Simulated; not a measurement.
# LuBrO: density of states by element and shell

LuBrO (space group P4/nmm, No. 129); a = 3.765 Å and c = 8.354 Å. An r²SCAN calculation by the program (a plane-wave cutoff of 500 eV and 8 × 8 × 4 k-points); the density of states was taken on 10 × 10 × 6 k-points. The curves are smoothed (Gaussian, σ = 0.1 eV). Zero is the top of the valence band. The Lu 4f peak near −2.3 eV runs off the scale; it reaches 34. Much of the empty weight without a curve is what the projection leaves unassigned; the run counts them as Lu 6p, though other empty shells have a part in them.

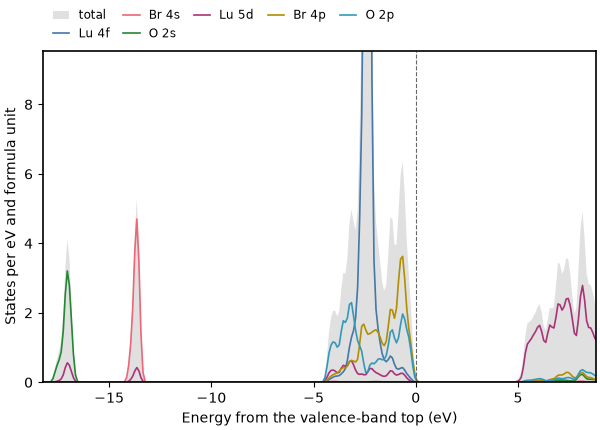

## Questions

1. Which shell makes up most of the top of the valence band?
2. Which shell gives the states between −17.6 and −16.7 eV, and how many electrons per formula unit do they hold?
3. What are the lowest empty states made of?

## Answers

1. A mix of Br 4p (56 %) and O 2p (32 %), counted over the uppermost 1 eV.
2. Mainly O 2s (76 %) with Lu 5d (12 %); 2 electrons.
3. Mainly Lu 5d (69 %) with Lu 6s (13 %), counted over 1.5 eV from the edge.

With r²SCAN, a closed shell like Lu 4f comes out too close to the valence-band top. r²SCAN as a rule gives too small a gap. Spin–orbit coupling is left out; it splits the Lu 4f level in two, over 1 eV apart. r²SCAN also puts this level too high.

Cost of the run (SCF, fields at the nuclei and DOS, r2SCAN, LuBrO, 6 atoms, k-mesh 8×8×4, cutoff 500 eV, dense mesh 10×10×6): 14 s of wall time on 4 threads of Intel Xeon Platinum 8375C at 2.90GHz (Ice Lake), shared host.
